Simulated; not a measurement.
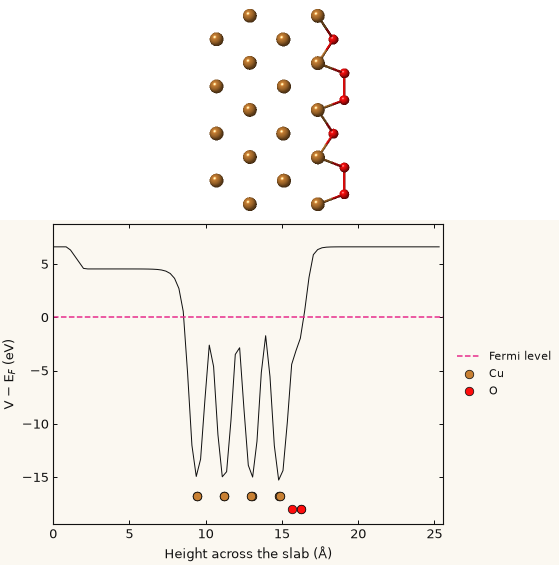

Plane-averaged electrostatic potential energy of an electron across the slab; circles at the bottom mark the heights of the atoms (positions after relaxation). The structure is drawn too.

The input:

```
crystal:
  lattice:
    - [5.0393684365, 0.0, 0.0]
    - [0.0, 5.0393684365, 0.0]
    - [0.0, 0.0, 25.5925573916]
  atoms:
    - { symbol: Cu, position: [0.25, 0.25, 0.3125908785] }
    - { symbol: Cu, position: [0.25, 0.75, 0.3125908785] }
    - { symbol: Cu, position: [0.75, 0.25, 0.3125908785] }
    - { symbol: Cu, position: [0.75, 0.75, 0.3125908785] }
    - { symbol: Cu, position: [0.5, 0.5, 0.3822082197] }
    - { symbol: Cu, position: [0.5, 0.0, 0.3822082197] }
    - { symbol: Cu, position: [0.0, 0.5, 0.3822082197] }
    - { symbol: Cu, position: [0.0, 0.0, 0.3822082197] }
    - { symbol: Cu, position: [0.75, 0.75, 0.4532979803] }
    - { symbol: Cu, position: [0.75, 0.25, 0.4532979803] }
    - { symbol: Cu, position: [0.25, 0.75, 0.4532979803] }
    - { symbol: Cu, position: [0.25, 0.25, 0.4532979803] }
    - { symbol: Cu, position: [0.0, 0.0, 0.5223607329] }
    - { symbol: Cu, position: [0.0, 0.5, 0.5223607329] }
    - { symbol: Cu, position: [0.5, 0.0, 0.5223607329] }
    - { symbol: Cu, position: [0.5, 0.5, 0.5223607329] }
    - { symbol: O, position: [-0.0059368417, 0.2517313868, 0.6937972928] }
    - { symbol: O, position: [-0.1259525001, 0.2868900631, 0.646705477] }
    - { symbol: O, position: [0.0, 0.25, 0.6059787929] }
basis:
  ecutwfc: 420
kpoints:
  mp_grid: { grid: [4, 4, 1] }
hamiltonian:
  xc: pbe
  dispersion: d3bj
scf:
  occupations: { method: gaussian, width: 0.1 }
output:
  forces: true
  eigenvalues: true
relax:
  adjacent_minimum: "off"
  f_tol: 0.04
  max_steps: 100
  constraints: [{ sites: [0, 1, 2, 3, 4, 5, 6, 7] }]
efield:
  axis: 3
  dipole_correction: true
  ramp_width: 0.04
```

Run as:
```bash
dft run input.yaml --threads 4 --pin off --max-ram 12288MiB --backend cpu --events-out ev --progress --plain --runs-dir out
```

Question: Read off the work function of each face.

Answer: The work function is 6.61 eV at the right face and 4.53 eV at the left.

Question: How thick are slab and vacuum?

Answer: The outermost atoms are 6.8 Å apart, which leaves 18.8 Å of vacuum in a cell 25.6 Å high.

Question: Do the two faces differ, and what does that say about the slab's dipole?

Answer: The vacuum level is 2.07 eV higher at the right than at the left, so the slab carries a dipole along its normal; the ramp in the vacuum, at or near the edge of the plot, is the dipole correction that keeps each side flat.

The run may have settled in a state above the lowest, so this need not be the ground state.

A run of the PBE+D3(BJ) relaxation behind this (19 atoms in its input) took 30 min of wall time on 4 threads of Intel Xeon Platinum 8488C (Sapphire Rapids), with a peak memory of 3 GiB. The host was shared, and the program was a development build.
